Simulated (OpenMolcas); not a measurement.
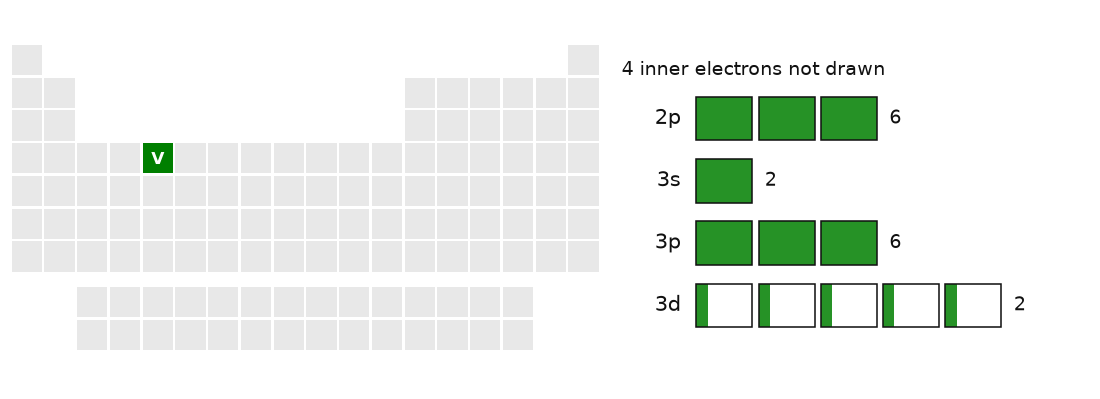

Left, the place of vanadium in the periodic table; right, the outer shells of the leading configuration of the lowest level: a box for each of the 2l + 1 orbitals, shaded by the share of the shell that is filled, with the electron count at the right.

## Multiconfigurational calculation, with input and output: V³⁺

V³⁺, among 6 point charges of −1 e at 1.95 Å, octahedron (Oh), whose field is part of the energies. Computed at this level: state-averaged CASSCF, active space 2 electrons in the shell 3d, basis ANO-RCC-VTZP, DKH2 scalar Hamiltonian, spin-orbit coupling by RASSI with atomic mean-field integrals (OpenMolcas).

**Input**
```
&GATEWAY
Coord
1

V 0.0 0.0 0.0
Basis=ANO-RCC-VTZP
Group=XYZ
NoMove
AngMom=0.0 0.0 0.0
AMFI
XField
3 Angstrom 0
1.950000 0.000000 0.000000 -1.000000
0.000000 1.950000 0.000000 -1.000000
0.000000 0.000000 1.950000 -1.000000
&SEWARD
&RASSCF
FileOrb=start.orb
Symmetry=1
Spin=3
nActEl=2 0 0
Inactive=3 6
Ras2=5 0
CIRoot=10 10 1
SDav=10
CIMx=300
Iter=120 100
PrWF=0.3
OrbListing=Nothing
MaxOrb=0
>>> COPY $Project.JobIph JOB001
&RASSCF
FileOrb=start.orb
Symmetry=1
Spin=1
nActEl=2 0 0
Inactive=3 6
Ras2=5 0
CIRoot=15 15 1
SDav=15
CIMx=300
Iter=120 100
PrWF=0.3
OrbListing=Nothing
MaxOrb=0
>>> COPY $Project.JobIph JOB002
&RASSI
NrOfJobIphs=2 10 15
1 2 3 4 5 6 7 8 9 10
1 2 3 4 5 6 7 8 9 10 11 12 13 14 15
IphNames
JOB001
JOB002
EJob
SpinOrbit
DIPRint=1.0
SOCoupling=1000.0
Subsets=2
Property=9
'ANGMOM' 1 'ANGMOM' 2 'ANGMOM' 3 'MLTPL  1' 1 'MLTPL  1' 2 'MLTPL  1' 3
'AMFI' 1 'AMFI' 2 'AMFI' 3
SOProperty=3
'ANGMOM' 1 'ANGMOM' 2 'ANGMOM' 3
```

The file start.orb holds starting orbitals from an earlier step. A driver script formed the levels outside the program, from RASSI's spin-orbit matrix and the active-space energies, averaged over the components of each term or state.

Command:
```bash
OMP_NUM_THREADS=1 MOLCAS_MEM=1689 MOLCAS_PROJECT=a pymolcas a.inp > a.log  # once for each step of the input, in one work folder
```

**Log (extracts)**
```
--- SEWARD ---
Basis set label: V.ANO-RCC...6S5P3D2F1G.

      Electronic valence basis set:
      ------------------
      Associated Effective Charge  23.000000 au
      Associated Actual Charge     23.000000 au
      Nuclear Model: Point charge

      Shell  nPrim  nBasis  Cartesian Spherical Contaminant
         s      21       6        X
         p      15       5        X
         d      10       3                 X
         f       6       2                 X
         g       4       1                 X
                  Relativistic Douglas-Kroll-Hess integrals:
                    - DKH order of Hamiltonian: 2
                    - DKH order of Properties : 0
                  Atomic mean-field integrals
--- RASSCF ---
Wave function specifications:
      -----------------------------

      Number of closed shell electrons          18
      Number of electrons in active shells       2
      Max number of holes in RAS1 space          0
      Max nr of electrons in RAS3 space          0
      Number of inactive orbitals                9
      Number of active orbitals                  5
      Number of secondary orbitals              45
      Spin quantum number                      1.0
      State symmetry                             1
Orbital specifications:
      -----------------------

      Symmetry species                           1   2
                                                ag  au
      Frozen orbitals                            0   0
      Inactive orbitals                          3   6
      Active orbitals                            5   0
      RAS1 orbitals                              0   0
      RAS2 orbitals                              5   0
      RAS3 orbitals                              0   0
      Secondary orbitals                        22  23
      Deleted orbitals                           0   0
      Number of basis functions                 30  29
      Number of CSFs                            10
      Number of root(s) required                10
      Iter CI   SX   CI       RASSCF       Energy    max ROT     max BLB   max BLB  Level Ln srch  Step   QN
          iter iter root      energy       change     param      element    value   shift minimum  type update
 Nr of preliminary CI iterations:   1
        1   1   10    0  -951.07708550    0.00E+00   2.22E-01*   6  12 2 -3.25E-01*  0.31   0.00    SX    NO
        2   1    9    0  -951.23829281   -1.61E-01*  1.88E-02    3  11 1 -1.08E-01*  0.49   0.00    SX    NO
        3   1    8    0  -951.24537789   -7.09E-03* -8.71E-03    2  11 1 -1.21E-02*  0.46   0.00    SX    NO
        4   1    8    0  -951.24567248   -2.95E-04* -5.83E-04    3  11 1 -5.48E-03*  0.47   0.00    SX    NO
        5   1    7    0  -951.24568867   -1.62E-05*  5.08E-04    2  11 1 -4.95E-04*  0.47   1.06    QN   YES
        6   1    6    0  -951.24568984   -1.17E-06* -5.39E-05    4  13 2  7.75E-05   0.47   1.11    QN   YES
        7   1    4    0  -951.24568986   -1.68E-08*  2.40E-06    4   7 2 -1.33E-05   0.47   1.05    QN   YES
        8   1    3    0  -951.24568986   -2.21E-10  -7.64E-07    6   9 2 -2.77E-06   0.47   1.21    QN   YES
      Convergence after  8 iterations
        9   1    3    0  -951.24568986   -9.44E-12  -7.64E-07    3   9 1  1.02E-07   0.47   1.21    QN   YES
      Natural orbitals and occupation numbers for root  1
      sym 1:   0.855010   0.855010   0.144990   0.000000   0.144990
      Natural orbitals and occupation numbers for root  2
      sym 1:   0.931332   0.068668   0.931332   0.068668  -0.000000
      Natural orbitals and occupation numbers for root  3
      sym 1:  -0.000000   0.932351   0.067649   0.932351   0.067649
::    RASSCF root number  1 Total energy:   -951.27699738
::    RASSCF root number  2 Total energy:   -951.27699738
::    RASSCF root number  3 Total energy:   -951.27699738
::    RASSCF root number  4 Total energy:   -951.26502789
::    RASSCF root number  5 Total energy:   -951.26502789
::    RASSCF root number  6 Total energy:   -951.26502789
::    RASSCF root number  7 Total energy:   -951.25039448
::    RASSCF root number  8 Total energy:   -951.19347610
::    RASSCF root number  9 Total energy:   -951.19347610
::    RASSCF root number 10 Total energy:   -951.19347610
--- RASSCF ---
Wave function specifications:
      -----------------------------

      Number of closed shell electrons          18
      Number of electrons in active shells       2
      Max number of holes in RAS1 space          0
      Max nr of electrons in RAS3 space          0
      Number of inactive orbitals                9
      Number of active orbitals                  5
      Number of secondary orbitals              45
      Spin quantum number                      0.0
      State symmetry                             1
Orbital specifications:
      -----------------------

      Symmetry species                           1   2
                                                ag  au
      Frozen orbitals                            0   0
      Inactive orbitals                          3   6
      Active orbitals                            5   0
      RAS1 orbitals                              0   0
      RAS2 orbitals                              5   0
      RAS3 orbitals                              0   0
      Secondary orbitals                        22  23
      Deleted orbitals                           0   0
      Number of basis functions                 30  29
      Number of CSFs                            15
      Number of root(s) required                15
      Iter CI   SX   CI       RASSCF       Energy    max ROT     max BLB   max BLB  Level Ln srch  Step   QN
          iter iter root      energy       change     param      element    value   shift minimum  type update
 Nr of preliminary CI iterations:   1
        1   1    7    0  -951.17375995    0.00E+00   1.34E-02    5  13 1 -6.45E-03*  0.47   0.00    SX    NO
        2   1    8    0  -951.17433626   -5.76E-04* -1.96E-03    4  12 2 -6.73E-03*  0.46   0.00    SX    NO
        3   1    7    0  -951.17437605   -3.98E-05*  8.18E-04    4  12 2 -6.94E-04*  0.46   0.00    SX    NO
        4   1    7    0  -951.17437926   -3.22E-06*  1.73E-04    4  12 2 -4.72E-04*  0.46   0.00    SX    NO
        5   1    6    0  -951.17437954   -2.79E-07* -9.14E-05    4  12 2 -8.61E-05   0.46   1.38    QN   YES
        6   1    4    0  -951.17437957   -2.73E-08* -4.37E-06    4  12 2 -9.15E-06   0.46   0.97    QN   YES
        7   1    3    0  -951.17437957   -1.19E-10   1.68E-07    3  11 1 -1.91E-06   0.46   0.92    QN   YES
      Convergence after  7 iterations
        8   1    3    0  -951.17437957    0.00E+00   1.68E-07    4   9 2  1.38E-07   0.46   0.92    QN   YES
      Natural orbitals and occupation numbers for root  1
      sym 1:   0.743153   0.709872   0.292021   0.254691   0.000262
      Natural orbitals and occupation numbers for root  2
      sym 1:   0.312589   0.761290   0.233779   0.691156   0.001185
      Natural orbitals and occupation numbers for root  3
      sym 1:   0.653960   0.342046   0.000001   0.657821   0.346172
::    RASSCF root number  1 Total energy:   -951.21141099
::    RASSCF root number  2 Total energy:   -951.21141099
::    RASSCF root number  3 Total energy:   -951.21141099
::    RASSCF root number  4 Total energy:   -951.20774455
::    RASSCF root number  5 Total energy:   -951.20774455
::    RASSCF root number  6 Total energy:   -951.17620062
::    RASSCF root number  7 Total energy:   -951.17620062
::    RASSCF root number  8 Total energy:   -951.17620062
::    RASSCF root number  9 Total energy:   -951.16938969
::    RASSCF root number 10 Total energy:   -951.16938969
::    RASSCF root number 11 Total energy:   -951.16938969
::    RASSCF root number 12 Total energy:   -951.16823820
::    RASSCF root number 13 Total energy:   -951.16495144
::    RASSCF root number 14 Total energy:   -951.16495144
::    RASSCF root number 15 Total energy:   -951.03105945
--- RASSI ---
SPIN-FREE ENERGIES:
  (Shifted by EMIN (a.u.) =       -951.2769973794)

 SF State       Relative EMIN(au)   Rel lowest level(eV)    D:o, cm**(-1)      L_eff

     1             0.0000000000        0.0000000000              0.0000         3.0
     2             0.0000000000        0.0000000000              0.0000         3.0
     3             0.0000000000        0.0000000000              0.0000         3.0
     4             0.0119694924        0.3257064800           2626.9999         3.0
     5             0.0119694924        0.3257064800           2626.9999         3.0
     6             0.0119694924        0.3257064800           2626.9999         3.0
     7             0.0266029043        0.7239019041           5838.6626         3.0
    11             0.0655863921        1.7846966467          14394.5492         2.1
    12             0.0655863921        1.7846966467          14394.5492         2.1
    13             0.0655863921        1.7846966467          14394.5492         2.1
    14             0.0692528324        1.8844655707          15199.2399         2.4
    15             0.0692528324        1.8844655707          15199.2399         2.4
    10             0.0835212807        2.2727298282          18330.8023         1.0
     8             0.0835212807        2.2727298282          18330.8023         1.0
     9             0.0835212807        2.2727298282          18330.8023         1.0
    16             0.1007967604        2.7428195790          22122.3318         3.9
    17             0.1007967604        2.7428195790          22122.3318         3.9
    18             0.1007967604        2.7428195790          22122.3318         3.9
    19             0.1076076891        2.9281543915          23617.1579         4.0
    20             0.1076076891        2.9281543915          23617.1579         4.0
    21             0.1076076891        2.9281543915          23617.1579         4.0
    22             0.1087591797        2.9594880472          23869.8809         4.0
    23             0.1120459355        3.0489252273          24591.2404         3.8
    24             0.1120459355        3.0489252273          24591.2404         3.8
    25             0.2459379289        6.6923119747          53977.1363         0.2
     Dipole printing threshold changed to   1.00000000E+00
Eigenvalues of complex Hamiltonian:
   -----------------------------------
  (Shifted by EMIN (a.u.) =       -951.2769973794)

 SO State       Relative EMIN(au)   Rel lowest level(eV)    D:o, cm**(-1)     J-value

     1            -0.0009339232        0.0000000000              0.0000         1.9
     2            -0.0009339232        0.0000000000              0.0000         2.2
     3            -0.0007961266        0.0037496365             30.2429         2.1
     4            -0.0007961266        0.0037496365             30.2429         2.2
     5            -0.0007961266        0.0037496365             30.2429         2.2
     6             0.0006331895        0.0426433083            343.9415         2.3
     7             0.0006331895        0.0426433084            343.9415         3.1
     8             0.0006331895        0.0426433084            343.9415         3.1
     9             0.0014167137        0.0639640882            515.9052         3.2
    10             0.0114940383        0.3381820606           2727.6223         2.4
    11             0.0116515318        0.3424676780           2762.1881         2.4
    12             0.0116515318        0.3424676780           2762.1881         2.4
    13             0.0116515318        0.3424676780           2762.1881         2.5
    14             0.0122778325        0.3595101883           2899.6452         2.9
    15             0.0122778325        0.3595101883           2899.6452         2.9
    16             0.0122778325        0.3595101884           2899.6452         2.4
    17             0.0123917097        0.3626089439           2924.6384         3.1
    18             0.0123917097        0.3626089439           2924.6384         2.6
    19             0.0267134741        0.7523240058           6067.9023         2.6
    20             0.0267134741        0.7523240058           6067.9023         2.9
    21             0.0267134741        0.7523240058           6067.9023         2.6
    22             0.0655369095        1.8087635026          14588.6615         1.9
    23             0.0655369095        1.8087635026          14588.6615         1.7
    24             0.0655369095        1.8087635026          14588.6615         1.4
    25             0.0691525068        1.9071489182          15382.1934         2.0
    26             0.0691525068        1.9071489182          15382.1934         1.8
    27             0.0825371546        2.2713637368          18319.7840         0.1
    28             0.0830462895        2.2852180039          18431.5262         0.6
    29             0.0830462895        2.2852180039          18431.5262         0.6
    30             0.0830462895        2.2852180039          18431.5262         1.0
    31             0.0840819577        2.3133999730          18658.8291         1.8
    32             0.0840819577        2.3133999730          18658.8291         1.8
    33             0.0840819577        2.3133999730          18658.8291         1.0
    34             0.0841121930        2.3142227175          18665.4650         2.0
    35             0.0841121930        2.3142227175          18665.4650         1.0
    36             0.1008136291        2.7686919456          22331.0065         3.0
    37             0.1008136291        2.7686919456          22331.0065         3.0
    38             0.1008136291        2.7686919456          22331.0065         3.4
    39             0.1076166047        2.9538103413          23824.0871         3.2
    40             0.1076166047        2.9538103413          23824.0871         2.9
    41             0.1076166047        2.9538103413          23824.0871         3.4
Weights of the five most important spin-orbit-free states for each spin-orbit state.

 SO State  Total energy (au)           Spin-free states, spin, and weights
 -------------------------------------------------------------------------------------------------------
    1        -0.000934       3 1.0  0.5106    2 1.0  0.3467    1 1.0  0.1274    6 1.0  0.0080    5 1.0  0.0046
    2        -0.000934       1 1.0  0.5291    2 1.0  0.3097    3 1.0  0.1459    4 1.0  0.0077    5 1.0  0.0054
    3        -0.000796       3 1.0  0.4424    2 1.0  0.3739    1 1.0  0.1778    4 1.0  0.0025    5 1.0  0.0022
    4        -0.000796       3 1.0  0.3760    1 1.0  0.3425    2 1.0  0.2756    4 1.0  0.0022    6 1.0  0.0020
    5        -0.000796       1 1.0  0.4738    2 1.0  0.3446    3 1.0  0.1756    6 1.0  0.0027    5 1.0  0.0020
    6         0.000633       3 1.0  0.4876    2 1.0  0.4849    1 1.0  0.0211    5 1.0  0.0031    4 1.0  0.0031
    7         0.000633       3 1.0  0.4949    1 1.0  0.4860    2 1.0  0.0127    4 1.0  0.0032    6 1.0  0.0031
    8         0.000633       2 1.0  0.4960    1 1.0  0.4865    3 1.0  0.0111    5 1.0  0.0032    6 1.0  0.0031
    9         0.001417       1 1.0  0.3333    2 1.0  0.3333    3 1.0  0.3333   22 0.0  0.0001   10 1.0  0.0000
   10         0.011494       4 1.0  0.3333    5 1.0  0.3333    6 1.0  0.3333    7 1.0  0.0000    2 1.0  0.0000
   11         0.011652       6 1.0  0.4915    5 1.0  0.4892    7 1.0  0.0083    4 1.0  0.0047    1 1.0  0.0029
   12         0.011652       6 1.0  0.4927    4 1.0  0.4892    7 1.0  0.0083    5 1.0  0.0035    1 1.0  0.0029
```

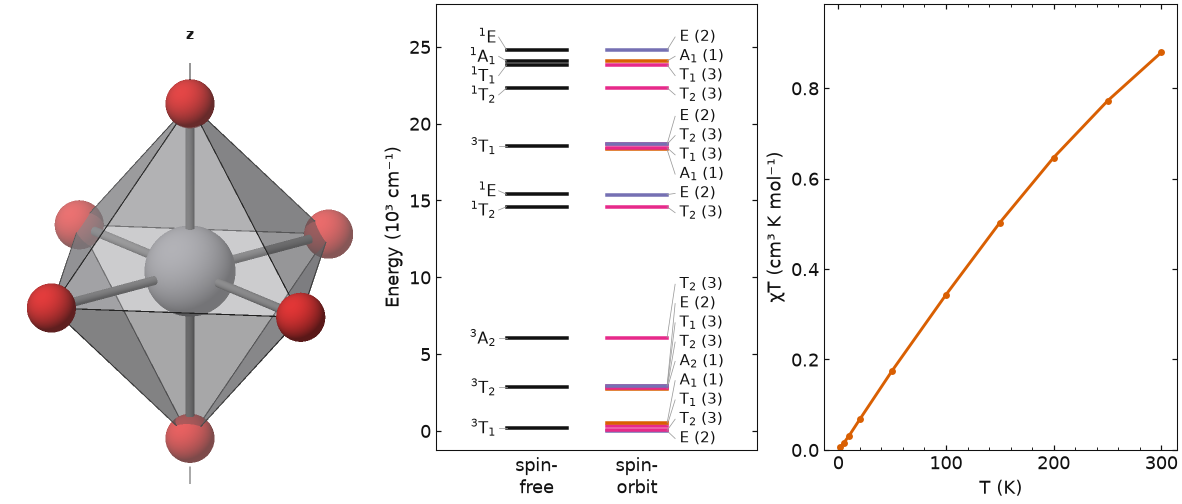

V³⁺ (3d²) among 6 point charges of −1 e at 1.95 Å, arranged as: octahedron (Oh), with its levels and susceptibility. Labels give the representation in O, Td, D4 or D3 as the site allows (double group for half-integer spin) where it could be assigned and, in brackets, the degeneracy; spin-free states, where drawn, share the zero of the spin-orbit levels. Powder susceptibility by Van Vleck's formula. The ground level is E, doubly degenerate, 100 % from states of spin multiplicity 3. Its principal g values are all close to zero. The next level lies at 30 cm⁻¹ (T₂). The lowest spin-free state is ³T₁, from the free-ion F term; of the same spin there follow at 2,630 cm⁻¹ (³T₂), 5,840 cm⁻¹ (³A₂) and 18,300 cm⁻¹ (³T₁) above it. A ligand-field fit to the spin-free states gives |10Dq| = 3,240 cm⁻¹, B = 1,080 and C = 4,010 cm⁻¹ (rms misfit 50 cm⁻¹). χT is 0.00610 cm³ K mol⁻¹ at 2 K and 0.879 at 300 K, an effective moment of 2.65 μB.

**Key numbers**

- outcome: converged
- energy of the lowest spin-free term: −951.27700 hartree
- energy of the lowest spin-orbit level: −951.27793 hartree
- largest spread among components of a term: 0.0 cm⁻¹
- hardware: 1 thread of Arm Neoverse V1, 24 GiB of memory available, shared host
- wall time: 5.5 s

**Notes**

Without dynamic correlation the splittings between terms come out too large, often by 20 to 50 %. Caveats: point charges lack covalency, field too small at true ligand charges.
